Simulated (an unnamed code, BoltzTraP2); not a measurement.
# HBr: band edges, effective masses and transport, part 2 of 4

Wanted: the gap, valleys, effective masses and constant-relaxation-time transport of HBr.

unnamed code; DFT LDA, scalar-relativistic, plane waves, PAW.

So far, gap on the ground-state mesh (eV): step 2 (a first look on a coarse mesh) 4.35; step 3 (relaxing cell and atoms, k-mesh 6×6×4) 4.26. The relaxed cell has a, b, c = 5.870, 4.996, 5.060 Å (conventional setting).

## Step 4: Relaxation

Band edges move by tens of meV for each per cent of volume, so cell and ions are relaxed before anything is read from the bands.

Contents of input.yaml:

```yaml
crystal:
  lattice:
    - [2.93496712, -2.4981507473, 0.0]
    - [2.93496712, 2.4981507473, 0.0]
    - [0.0, 0.0, 5.0599431177]
  atoms:
    - { symbol: H, position: [0.0352432668, 0.9647567332, 0.803584121] }
    - { symbol: H, position: [0.9647567332, 0.0352432668, 0.303584121] }
    - { symbol: Br, position: [0.2480569951, 0.7519430049, 0.017415879] }
    - { symbol: Br, position: [0.7519430049, 0.2480569951, 0.517415879] }
kpoints:
  mp_grid: { grid: [6, 6, 6] }
hamiltonian:
  xc: lda
scf:
  occupations: { method: gaussian, width: 0.02 }
output:
  forces: true
  stress: true
  eigenvalues: true
  write_density: true
  write_potential: true
  elf: true
  volumetric_format: npy
relax:
  adjacent_minimum: "off"
  f_tol: 0.005
  max_steps: 80
  cell: { stress_tol: 0.05 }
```

On the command line:

```bash
$ dft run input.yaml --threads 2 --pin off --max-ram 5120MiB --backend cpu --events-out ev --progress --plain --runs-dir out
```

Numbers of over 12 decimals in the logs are rounded to 6 here.

What it wrote:

```text
[...]
Crystal: 4 atoms, lattice volume = 74.199 Å³
Basis set: ecut = 420 eV, 1465 PW (Γ)
Bands: 12, of which v1, the nominal top of the filled ones, is band 8 counted from 1 (7 counted from 0)
Symmetry: 4 space group operations
[...]
k-points: 52 of 216 (time reversal used)
[...]
SCF iter   1: F=—  HF=-5419.873527 eV  |F-HF|=—  |Δ(HF+E_count)|=         —  Δρ=7.37e-3  dr2=3.00e-2  ethr=1.77e-3  ⟨swp⟩=7.7  Hψ=4665  notcnv=0
[...]
SCF iter   6: F=-5419.863806 eV  HF=-5419.863806 eV  |F-HF|=2.45e-9  |Δ(HF+E_count)|=   2.18e-8  Δρ=4.74e-6  dr2=7.49e-9  ethr=6.25e-10  ⟨swp⟩=11.1  Hψ=5007  notcnv=0
SCF 1 converged in 6 iterations: F = -5419.863806 eV  dr2 = 7.49e-9
[...]
relax step   1: F+E_penalty+E_count = -5419.86380592 eV  Δ(F+E_penalty+E_count) = +0.000e0 eV  max|allowed force component| = 3.572e-2 eV/Å  Δτ_max = 0.0000 Å  P = +0.174 GPa  Ω = 74.199 Å³  (6 SCF iters, dr2 threshold 1.00e-7 eV, accepted)
Crystal: 4 atoms, lattice volume = 74.627 Å³
[...]
SCF iter   4: F=-5419.864158 eV  HF=-5419.864158 eV  |F-HF|=6.09e-11  |Δ(HF+E_count)|=   1.71e-9  Δρ=5.36e-6  dr2=1.34e-8  ethr=6.20e-10  ⟨swp⟩=10.9  Hψ=5197  notcnv=0
SCF 2 converged in 4 iterations: F = -5419.864158 eV  dr2 = 1.34e-8
relax step   2: F+E_penalty+E_count = -5419.86415777 eV  Δ(F+E_penalty+E_count) = -3.518e-4 eV  max|allowed force component| = 1.420e-2 eV/Å  Δτ_max = 0.0026 Å  P = +0.025 GPa  Ω = 74.627 Å³  energy of the carried Pulay correction = -1.733e-4 eV  (4 SCF iters, dr2 threshold 9.92e-8 eV, accepted)
Crystal: 4 atoms, lattice volume = 75.049 Å³
Basis set: ecut = 420 eV, 1469 PW (Γ)
[...]
SCF iter   4: F=-5419.864375 eV  HF=-5419.864375 eV  |F-HF|=6.67e-9  |Δ(HF+E_count)|=   6.06e-8  Δρ=6.59e-6  dr2=2.28e-8  ethr=2.08e-10  ⟨swp⟩=8.9  Hψ=5293  notcnv=0
SCF 3 converged in 4 iterations: F = -5419.864375 eV  dr2 = 2.28e-8
relax step   3: F+E_penalty+E_count = -5419.86437457 eV  Δ(F+E_penalty+E_count) = -2.168e-4 eV  max|allowed force component| = 8.502e-3 eV/Å  Δτ_max = 0.0070 Å  P = -0.021 GPa  Ω = 75.049 Å³  energy of the carried Pulay correction = -3.436e-4 eV  (4 SCF iters, dr2 threshold 3.32e-8 eV, accepted)
[...]
relax step   4: F+E_penalty+E_count = -5419.86449169 eV  Δ(F+E_penalty+E_count) = -1.171e-4 eV  max|allowed force component| = 8.112e-3 eV/Å  Δτ_max = 0.0045 Å  P = -0.031 GPa  Ω = 74.943 Å³  energy of the carried Pulay correction = -3.011e-4 eV  (5 SCF iters, dr2 threshold 4.52e-9 eV, accepted)
[...]
relax step   5: F+E_penalty+E_count = -5419.86453597 eV  Δ(F+E_penalty+E_count) = -4.428e-5 eV  max|allowed force component| = 4.879e-3 eV/Å  Δτ_max = 0.0019 Å  P = +0.013 GPa  Ω = 74.886 Å³  energy of the carried Pulay correction = -2.780e-4 eV  (4 SCF iters, dr2 threshold 6.71e-9 eV, accepted)
[...]
SCF iter   1: F=—  HF=-5419.864829 eV  |F-HF|=—  |Δ(HF+E_count)|=         —  Δρ=5.75e-5  dr2=1.22e-7  ethr=1.09e-6  ⟨swp⟩=3.1  Hψ=6521  notcnv=0
eigensolver tolerance schedule: the retry pair's looser diagonalisation over-reported the residual by 1423.73 of it (diagonalisation noise at 1.00 of the residual, at the tolerance the schedule requests for it); recorded, not acted on — ethr = c·dr2/N_el stays at c = 1.0e-1
[...]
SCF iter   2: F=—  HF=-5419.864831 eV  |F-HF|=—  |Δ(HF+E_count)|=   2.68e-6  Δρ=2.87e-5  dr2=2.90e-8  ethr=7.64e-10  ⟨swp⟩=3.6  Hψ=1418  notcnv=0
[...]
SCF iter   6: F=-5419.864832 eV  HF=-5419.864832 eV  |F-HF|=1.82e-12  |Δ(HF+E_count)|=  2.09e-11  Δρ=7.90e-8  dr2=2.72e-12  ethr=1.00e-12  ⟨swp⟩=6.4  Hψ=2964  notcnv=0
SCF 6 converged in 6 iterations: F = -5419.864832 eV  dr2 = 2.72e-12
relax step   6: F+E_penalty+E_count = -5419.86483224 eV  Δ(F+E_penalty+E_count) = -2.963e-4 eV  max|allowed force component| = 4.779e-3 eV/Å  Δτ_max = 0.0000 Å  P = +0.014 GPa  Ω = 74.886 Å³  stress off target by 2.89e-2 GPa  SCF on the basis re-selected at this cell (its energy is not comparable with the rows above)  (6 SCF iters)
basis re-selected at this cell: Δ(F+E_penalty+E_count) = -2.963e-4 eV, ΔP = +0.001 GPa vs the last step (what re-selecting the basis moved, of the pressure what is left beyond the Pulay correction that the steps carried, after the strain that the cell walked since its last selection, with what the two solves' SCF thresholds leave and, on support functions, any second-order correction that the steps lacked; it is no m [...]
SCF converged after 6 iterations
Free energy (F): -5419.864832 eV
[...]
Internal energy: -5419.864832 eV  (E = F + TS)
E sigma→0 (E₀):  -5419.864832 eV
Fermi energy:    3.234008 eV
[...]
--- Forces (eV/Å), atoms counted from 1 ---
  atom   1  H      0.00000000     0.00352395    -0.00389524
  atom   2  H      0.00000000    -0.00352395    -0.00389524
  atom   3  Br     0.00000000    -0.00477947     0.00388672
  atom   4  Br     0.00000000     0.00477947     0.00388672
  max |Σ_I F_I| component: 1.70e-5 eV/Å
--- Stress (GPa, compression-positive) ---
       -0.002721       0.000000       0.000000
        0.000000       0.016779       0.000000
        0.000000       0.000000       0.028860
  P = ⅓ Tr σ = 0.0143 GPa (0.143 kbar)
--- Band table (eV; the first three rows and the last of 52) ---
  k-point 0: bands = [... 4 lower, 0.3872, 0.5624, 0.6197, 1.0749, 5.4782, 6.1728, 6.9124, 8.4340]
  k-point 1: bands = [... 4 lower, 0.2840, 0.3422, 0.4333, 1.0296, 6.0536, 6.4430, 7.3315, 8.5852]
  k-point 2: bands = [... 4 lower, -0.2623, -0.1118, 0.5596, 0.9047, 7.2373, 7.3089, 8.2218, 9.0392]
  k-point 51: bands = [... 4 lower, -0.9342, -0.9342, -0.7191, -0.7191, 7.6809, 7.6809, 9.4336, 9.4336]
--- Relaxed structure (5 steps of the walk, 5 accepted, 1 SCFs on fresh bases) ---
[...]
cell:  # Å, volume = 74.8862 Å³
    - [2.983387, -2.491928, 0.0]
    - [2.983387, 2.491928, 0.0]
    - [0.0, 0.0, 5.036478]
  atoms:
    - { symbol: H, position: [0.033188, 0.966812, 0.803421] }
    - { symbol: H, position: [0.966812, 0.033188, 0.303421] }
    - { symbol: Br, position: [0.248912, 0.751088, 0.017579] }
    - { symbol: Br, position: [0.751088, 0.248912, 0.517579] }
```

It took 11 s on 2 threads of Intel Xeon 6975P-C (Granite Rapids), shared host; peak memory 0.43 GiB; 22 s of CPU time.

Relaxation path:

```csv
step,energy less that of the first step (eV),largest force component (eV/Å),pressure (GPa),volume (Å³)
1,0.0000,0.0357,0.17,74.20
2,-0.0004,0.0142,0.03,74.63
3,-0.0006,0.0085,-0.02,75.05
4,-0.0007,0.0081,-0.03,74.94
5,-0.0007,0.0049,0.01,74.89
6*,-0.0010,0.0048,0.01,74.89
```

Relaxation steps marked * repeat the geometry before them on a plane-wave basis chosen anew for their cell, so energy and pressure can jump there.

The run keeps the 4 symmetry operations that it works with, so distortions that break them were not tested.

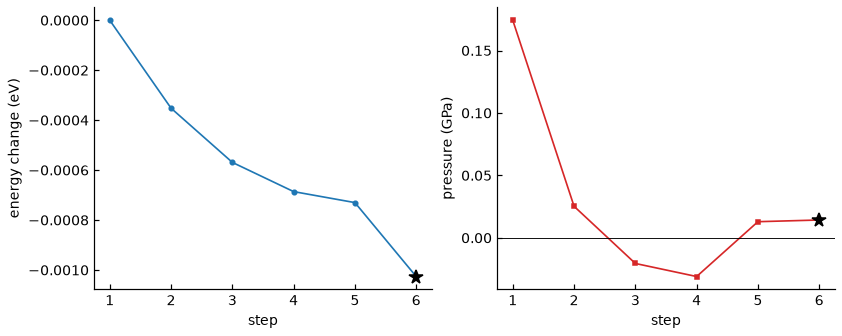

Energy and pressure along the relaxation. Stars mark steps on a basis chosen anew.

```csv
"conventional cell, symmetrised",before,after,change
a (Å),5.870,5.967,+1.6 %
b (Å),4.996,4.984,-0.2 %
c (Å),5.060,5.036,-0.5 %
volume (Å³/atom),18.55,18.72,+0.9 %
```

The atoms that moved most (Å, as changes of fractional coordinates times the final cell):

```csv
atom,dx,dy,dz,length
H1,0.000,0.010,-0.001,0.010
H2,0.000,-0.010,-0.001,0.010
```

The relaxed structure:

```cif
data_structure
_symmetry_space_group_name_H-M 'P 1'
_symmetry_Int_Tables_number 1
_cell_length_a 3.8872
_cell_length_b 3.8872
_cell_length_c 5.0365
_cell_angle_alpha 90.000
_cell_angle_beta 90.000
_cell_angle_gamma 79.742
_cell_volume 74.89
loop_
_atom_site_label
_atom_site_type_symbol
_atom_site_fract_x
_atom_site_fract_y
_atom_site_fract_z
_atom_site_occupancy
H1 H 0.03319 0.96681 0.80342 1
H2 H 0.96681 0.03319 0.30342 1
Br3 Br 0.24891 0.75109 0.01758 1
Br4 Br 0.75109 0.24891 0.51758 1
```

This step gave:

```yaml
free_energy: -5419.8648 eV
pressure: 0.01431 GPa
energy_per_atom: -1354.9662 eV
volume_per_atom: 18.72 Å³
gap_on_the_ground_state_mesh: 4.318 eV
direct_gap_on_the_ground_state_mesh: 4.403 eV
```

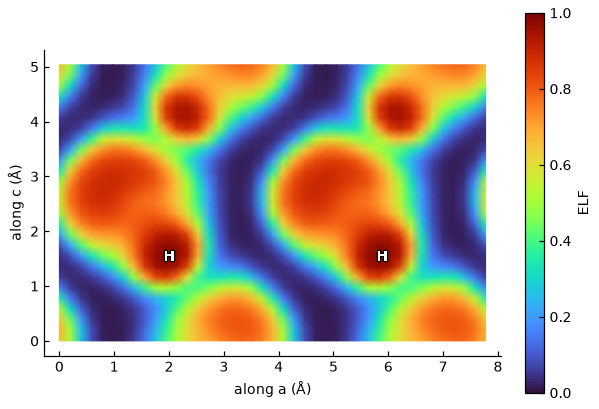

ELF in the ac plane of the cell as run, not the conventional one, at fractional y = 0.033, with atoms of H within 0.2 Å of it. It is the smooth field of the valence electrons, not physical close to the nuclei. The map starts off the cell's origin, so that atoms lie inside it.

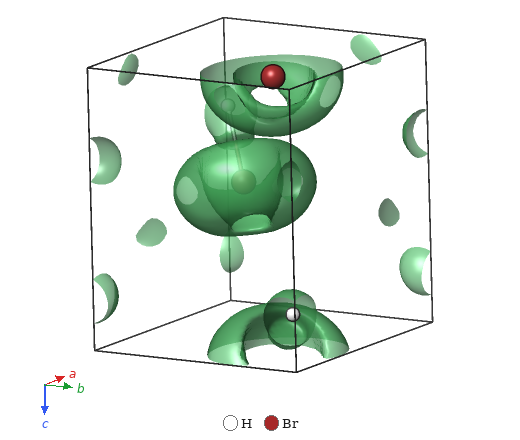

Surface of ELF = 0.85. Drawn on the cell as run, not the conventional one. Bonds to atoms that aren't drawn are left out.

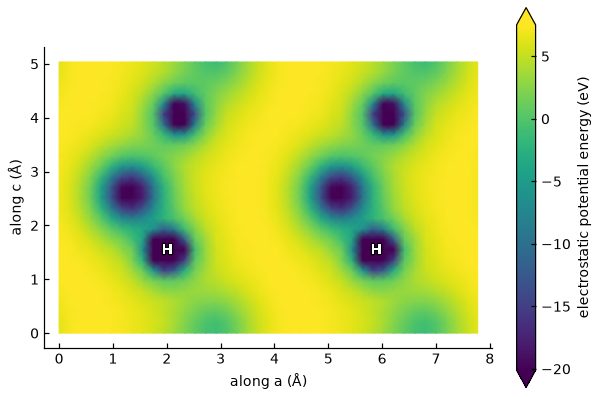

Electrostatic potential energy in the ac plane of the cell as run, not the conventional one, at fractional y = 0.033, with atoms of H within 0.2 Å of it. With pseudopotentials it is smooth inside the atoms' cores, unlike the true potential. The map starts off the cell's origin, so that atoms lie inside it.

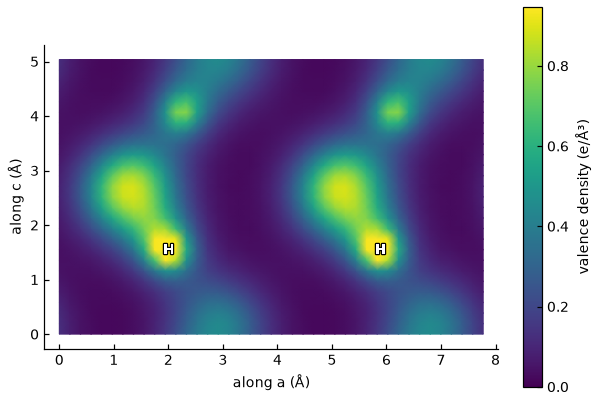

Valence density in the ac plane of the cell as run, not the conventional one, at fractional y = 0.033, with atoms of H within 0.2 Å of it. It is the smooth field of the valence electrons, not physical close to the nuclei. The map starts off the cell's origin, so that atoms lie inside it.

## Step 5: Tight relaxation

The runs that follow take small differences, which need a base closer to rest than an ordinary relaxation gives.

Contents of input.yaml:

```yaml
crystal:
  lattice:
    - [2.9833871383, -2.4919280247, 0.0]
    - [2.9833871383, 2.4919280247, 0.0]
    - [0.0, 0.0, 5.0364781894]
  atoms:
    - { symbol: H, position: [0.0331880523, 0.9668119477, 0.8034208453] }
    - { symbol: H, position: [0.9668119477, 0.0331880523, 0.3034208453] }
    - { symbol: Br, position: [0.2489120594, 0.7510879406, 0.0175791547] }
    - { symbol: Br, position: [0.7510879406, 0.2489120594, 0.5175791547] }
kpoints:
  mp_grid: { grid: [6, 6, 6] }
hamiltonian:
  xc: lda
scf:
  occupations: { method: fixed }
output:
  forces: true
  stress: true
  eigenvalues: true
relax:
  adjacent_minimum: "off"
  f_tol: 0.001
  max_steps: 60
  cell: { stress_tol: 0.01 }
```

What it wrote:

```text
[...]
Crystal: 4 atoms, lattice volume = 74.886 Å³
Basis set: ecut = 420 eV, 1461 PW (Γ)
Bands: 12, of which v1, the nominal top of the filled ones, is band 8 counted from 1 (7 counted from 0)
Symmetry: 4 space group operations
[...]
k-points: 52 of 216 (time reversal used)
[...]
--- Relaxed structure (4 steps of the walk, 4 accepted, 1 SCFs on fresh bases) ---
[...]
cell:  # Å, volume = 74.8650 Å³
    - [2.982190, -2.490530, 0.0]
    - [2.982190, 2.490530, 0.0]
    - [0.0, 0.0, 5.039896]
  atoms:
    - { symbol: H, position: [0.033136, 0.966864, 0.803365] }
    - { symbol: H, position: [0.966864, 0.033136, 0.303365] }
    - { symbol: Br, position: [0.248890, 0.751110, 0.017635] }
    - { symbol: Br, position: [0.751110, 0.248890, 0.517635] }
[key lines of the parts left out:]
SCF converged after 8 iterations
Free energy (F): -5419.864841 eV
Fermi energy:    1.079018 eV
P = ⅓ Tr σ = -0.0013 GPa (-0.013 kbar)
```

Wall time 8.7 s (2 threads); peak memory 0.42 GiB.

Little changed from the start: no atom moved by 0.005 Å and no cell edge by 0.1 %.

Numbers from this step:

| Property | Result |
| --- | --- |
| pressure | -0.001341 GPa |
| gap on the ground-state mesh | 4.315 eV |
| direct gap on the ground-state mesh | 4.400 eV |

## Step 6: Bands over the whole zone

Transport needs the bands over the whole zone. They are solved at fixed density on 14×14×12 points, with empty bands.

Contents of input.yaml:

```yaml
crystal:
  lattice:
    - [2.9821900549, -2.4905302199, 0.0]
    - [2.9821900549, 2.4905302199, 0.0]
    - [0.0, 0.0, 5.0398964628]
  atoms:
    - { symbol: H, position: [0.033135531, 0.966864469, 0.8033649875] }
    - { symbol: H, position: [0.966864469, 0.033135531, 0.3033649875] }
    - { symbol: Br, position: [0.2488898217, 0.7511101783, 0.0176350125] }
    - { symbol: Br, position: [0.7511101783, 0.2488898217, 0.5176350125] }
kpoints:
  mp_grid: { grid: [6, 6, 6] }
  band_path:
    path:
      - [[0.0, 0.0, 0.0], [0.5, 0.5, 0.0], [0.57563753, 0.42436247, 0.0]]
      - [[0.42436247, -0.42436247, 0.0], [0.0, 0.0, 0.0], [0.0, 0.0, -0.5], [0.42436247, -0.42436247, -0.5]]
      - [[0.57563753, 0.42436247, -0.5], [0.5, 0.5, -0.5], [0.5, 0.5, 0.0]]
      - [[0.0, 0.0, 0.0], [0.5, 0.0, 0.0], [0.5, 0.0, -0.5], [0.0, 0.0, -0.5], [0.5, 0.5, -0.5]]
    npoints: 8
hamiltonian:
  xc: lda
scf:
  occupations: { method: gaussian, width: 0.01 }
  n_extra_bands: 10
output:
  eigenvalues: true
  boltztrap: { nscf_kmesh: [14, 14, 12] }
checkpoint:
  read: start.run
  write: ck
  compress: false
  write_wavefunctions: false
  write_every: 100000
```

What it wrote:

```text
[...]
Crystal: 4 atoms, lattice volume = 74.865 Å³
Basis set: ecut = 420 eV, 1461 PW (Γ)
Bands: 18, of which v1, the nominal top of the filled ones, is band 8 counted from 1 (7 counted from 0)
Symmetry: 4 space group operations
[...]
k-points: 52 of 216 (time reversal used)
[...]
Stability of the state it starts from, as read at its close in the unpolarized treatment: not read negative (Ritz values of 1 − χ₀K, real part plus size of imaginary part, from 1.0 to 3.2, by its mixing steps under the symmetry group of the SCF that read it)
[...]
SCF iter   7: F=-5419.864841 eV  HF=-5419.864841 eV  |F-HF|=2.00e-11  |Δ(HF+E_count)|=  4.09e-11  Δρ=3.19e-7  dr2=3.32e-11  ethr=1.00e-12  ⟨swp⟩=1.3  Hψ=2103  notcnv=0
SCF 1 converged in 7 iterations: F = -5419.864841 eV  dr2 = 3.32e-11
[...]
NSCF: frozen V_eff on 92 k-points
[...]
SCF converged after 7 iterations
Free energy (F): -5419.864841 eV
[...]
Internal energy: -5419.864841 eV  (E = F + TS)
E sigma→0 (E₀):  -5419.864841 eV
Fermi energy:    3.236642 eV
[...]
--- Band table (eV; the first three rows and the last of 52) ---
  k-point 0: bands = [... 4 lower, 0.3927, 0.5664, 0.6222, 1.0790, 5.4791, 6.1749, 6.9156, 8.4410, ... 6 higher]
  k-point 1: bands = [... 4 lower, 0.2867, 0.3464, 0.4387, 1.0338, 6.0543, 6.4448, 7.3338, 8.5920, ... 6 higher]
  k-point 2: bands = [... 4 lower, -0.2591, -0.1074, 0.5646, 0.9091, 7.2378, 7.3089, 8.2225, 9.0453, ... 6 higher]
  k-point 51: bands = [... 4 lower, -0.9336, -0.9336, -0.7165, -0.7165, 7.6779, 7.6779, 9.4295, 9.4295, ... 6 higher]
```

Elapsed: 14 s, on 2 threads; peak memory 0.53 GiB; 28 s of CPU time.

Electronic bands along the path, in eV, zero at the Fermi level of the run; v1 is the highest filled band, c1 the lowest empty one:

```csv
point,v4,v3,v2,v1,c1,c2,c3,c4
Γ,-2.84,-2.67,-2.61,-2.16,2.24,2.94,3.68,5.20
Y,-5.08,-3.26,-3.16,-2.91,2.16,2.46,3.69,5.09
F0,-4.98,-3.47,-3.31,-2.86,2.54,2.88,3.96,5.22
jump to Δ0,-4.98,-3.47,-3.31,-2.86,2.54,2.88,3.96,5.22
Γ,-2.84,-2.67,-2.61,-2.16,2.24,2.94,3.68,5.20
Z,-3.65,-3.65,-2.50,-2.50,4.96,4.96,5.45,5.45
B0,-4.09,-4.09,-3.69,-3.69,4.04,4.04,6.52,6.52
jump to G0,-4.09,-4.09,-3.69,-3.69,4.04,4.04,6.52,6.52
T,-4.17,-4.17,-3.95,-3.95,4.44,4.44,6.19,6.19
Y,-5.08,-3.26,-3.16,-2.91,2.16,2.46,3.69,5.09
jump to Γ,-2.84,-2.67,-2.61,-2.16,2.24,2.94,3.68,5.20
S,-4.51,-3.91,-3.04,-2.83,4.45,5.16,6.15,6.53
R,-3.25,-3.25,-2.55,-2.55,2.91,2.91,5.52,5.52
Z,-3.65,-3.65,-2.50,-2.50,4.96,4.96,5.45,5.45
T,-4.17,-4.17,-3.95,-3.95,4.44,4.44,6.19,6.19
```

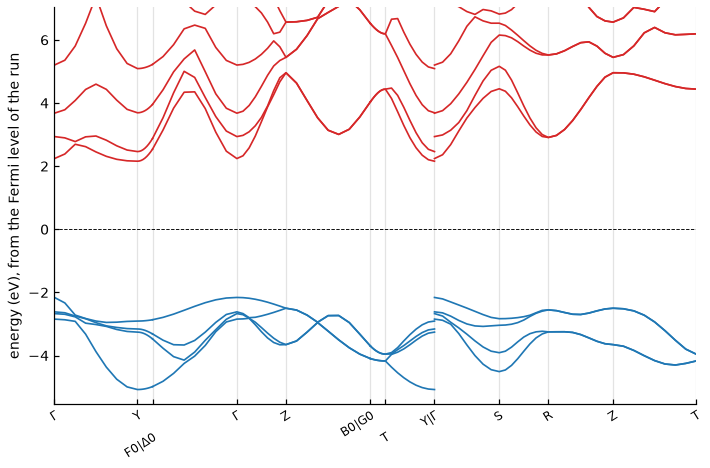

Electronic bands along the path; lines of filled and empty bands in two colours.

On this path the gap is indirect, 4.32 eV, with the valence top at Γ and the conduction bottom at Y. The least direct gap is 4.40 eV.

[end of part 2 of 4]

[Launcher and loader lines and one remark on files are left out of these logs.]

[Logs are printed without paths, hosts, clocks, repeated set-up lines and the standing remarks that a program may print on its own settings, such as how far it seeks lower states.]

[Hosts, paths, dates, database ids (printed as entryN), source tags and the programs' standing remarks are cut or masked in the printed files.]
